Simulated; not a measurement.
# How much light ZnSiAs₂ reflects

ZnSiAs₂ (space group I4̄2d, No. 122); a = 5.586 Å and c = 10.914 Å. The run used PBEsol, from independent transitions between the bands, on a mesh of 8 × 8 × 8 k-points with the bands interpolated in between, with Gaussian lines of 0.17 eV full width. The curve follows from the dielectric function for the field across the optic axis.

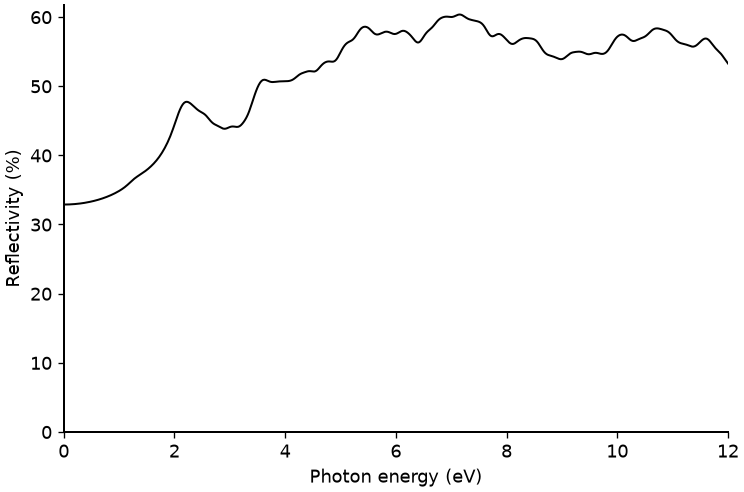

At normal incidence a surface in air reflects 32.9 % of light far below the gap, as long as the ions hold still.

Excitons are missing, so measured absorption is stronger near its onset. Local fields are left out too. Since PBEsol tends to underestimate gaps, a measured spectrum probably starts at higher energy, and what the run absorbs below the true gap is an error of the functional. Whether ZnSiAs₂ takes this structure at room conditions isn't tested here.

Values given without a source come from calculations.

Measured cost: 4 min on 4 threads of Arm Neoverse V1, shared host (SCF, optical response and bands, PBEsol, ZnSiAs2, 8 atoms, k-mesh 6×6×6, cutoff 420 eV, dense mesh 8×8×8).
